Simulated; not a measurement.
Consider CaGe2Au2.

Space group I4/mmm; not relaxed (largest force 0.4 eV/Å).

```yaml
crystal:
  lattice:
    - [4.43000, 0.00000, 0.00000]
    - [0.00000, 4.43000, 0.00000]
    - [0.00000, 0.00000, 10.23000]
  atoms:
    - { symbol: Ca, position: [0.00000, 0.00000, 0.00000] }
    - { symbol: Ca, position: [0.50000, 0.50000, 0.50000] }
    - { symbol: Ge, position: [0.00000, 0.00000, 0.37900] }
    - { symbol: Ge, position: [0.50000, 0.50000, 0.87900] }
    - { symbol: Ge, position: [0.50000, 0.50000, 0.12100] }
    - { symbol: Ge, position: [0.00000, 0.00000, 0.62100] }
    - { symbol: Au, position: [0.00000, 0.50000, 0.25000] }
    - { symbol: Au, position: [0.50000, 0.00000, 0.75000] }
    - { symbol: Au, position: [0.50000, 0.00000, 0.25000] }
    - { symbol: Au, position: [0.00000, 0.50000, 0.75000] }
```

All numbers below come from an electronic-structure code, DFT PBEsol, scalar-relativistic, plane waves, PAW.

Question: What will a map of ρ − Σ ρ(atoms) show?

Answer: Ge–Ge (2.48 Å): Δρ is +0.1 e/Å³ at the midpoint, where it peaks: a build-up of bond charge.
- Au–Ge (2.58 Å): Δρ is +0.06 e/Å³ at the midpoint.
- Au–Au (3.13 Å): Δρ is +0.03 e/Å³ at the midpoint.
- Ca–Ge (3.37 Å): Δρ is about zero at the midpoint.
- Over the whole cell, outside the masked cores, the largest gain, 0.1 e/Å³, lies 1.2 Å from a germanium nucleus, and the largest loss lies at the edge of the masked core of Au.
- The rearranged charge, half the integral of |Δρ|, is about 0.22 e an atom.
- Bader charges: Ca +1.39, Ge +0.04 and Au −0.73 e. Among metals such charges hang on how the charge between the atoms is shared out.

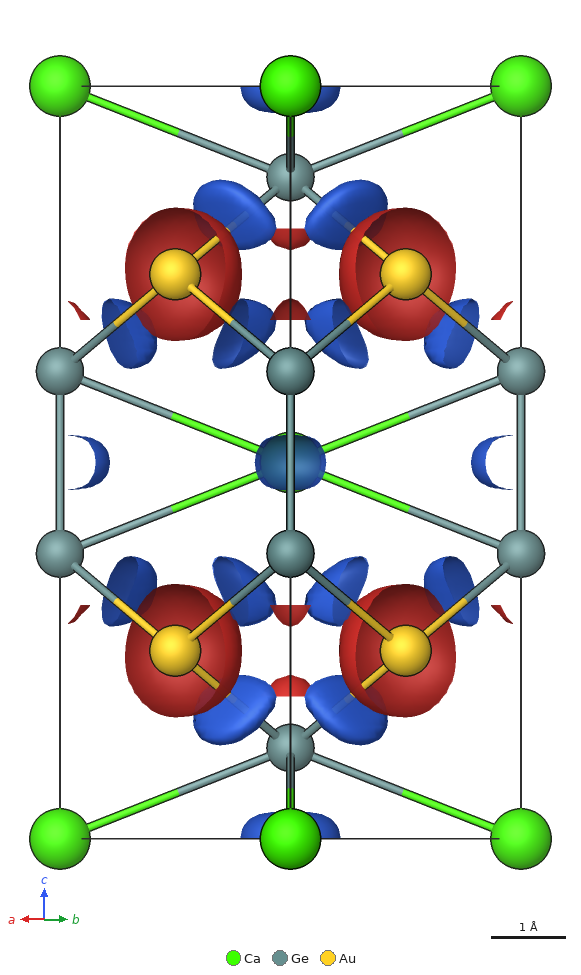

Computed deformation density: blue surfaces at +0.04 and red ones at −0.04 e/Å³, in the conventional cell seen along [110] (the regions close to the nuclei are left out).

Cores are masked to 1.0 Å (Ca), 0.8 Å (Ge) and 0.9 Å (Au).

Core electrons are frozen (PAW), so the fields are smoothed inside the atomic spheres.

The run behind this (5 atoms in its input) needed 45 s on 2 threads of Arm Neoverse N1, with a peak memory of 0.51 GiB. The command was `dft run input.yaml --threads 2 --pin off --max-ram 4096MiB --backend cpu --events-out ev --progress --plain --runs-dir out`. The host was shared, and the program was a development build.
